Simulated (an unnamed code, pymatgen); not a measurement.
# Which functional gets the lattice constants of Bi₂Rh right?

Bi₂Rh (space group P2₁/c, No. 14), a = 6.921 Å, b = 6.795 Å, c = 6.961 Å and β = 117.7°, as measured (Acta Chemica Scandinavica 25, 411 (1971)). The cell and the atoms were relaxed at zero pressure with four functionals in the unnamed code.

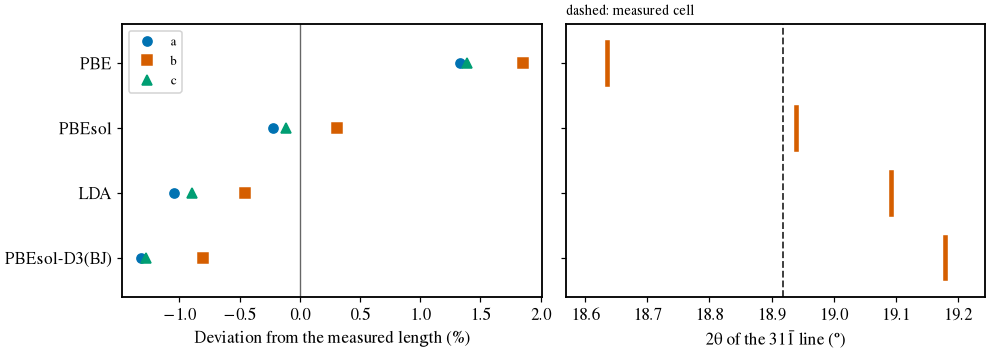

PBEsol comes closest to the measured volume (+0.2 %); PBEsol-D3(BJ) gives the smallest cell (−3.6 %) and PBE the largest (+5.1 %). LDA, PBEsol and PBE follow in their usual order: LDA binds most strongly, PBE least. The dispersion correction in PBEsol-D3(BJ) makes the cell's volume 3.9 % smaller than with PBEsol alone. In a powder pattern that matters: with Mo Kα radiation (0.7107 Å) the (311̄) line stands at 18.92° for the measured cell and between 18.63° and 19.18° for the computed ones. The computed cells leave out thermal expansion and zero-point motion, which usually make a real cell slightly larger; the temperature of the measurement isn't recorded.

| functional | a (Å) | b (Å) | c (Å) | volume (%) |
| --- | --- | --- | --- | --- |
| measured | 6.921 | 6.795 | 6.961 |  |
| PBEsol-D3(BJ) | 6.830 | 6.740 | 6.872 | −3.6 |
| LDA | 6.848 | 6.763 | 6.899 | −2.1 |
| PBEsol | 6.905 | 6.815 | 6.953 | +0.2 |
| PBE | 7.013 | 6.920 | 7.058 | +5.1 |

Run times and hardware (Bi2Rh), all on 4 threads of Intel Xeon Platinum 8559C (Emerald Rapids), shared host:

| program | run | level | atoms | k-mesh | cutoff | wall time |
| --- | --- | --- | --- | --- | --- | --- |
| pymatgen | X-ray powder pattern | – | – | – | – | 1.4 s |
| unnamed code | cell relaxation | PBEsol | 12 | 6×5×6 | 420 eV | 2.2 min |
| unnamed code | cell relaxation | PBEsol-D3(BJ) | 12 | 6×5×6 | 420 eV | 1.7 min |
| unnamed code | cell relaxation | LDA | 12 | 6×5×6 | 420 eV | 1.9 min |
| unnamed code | cell relaxation | PBE | 12 | 6×5×6 | 420 eV | 91 s |
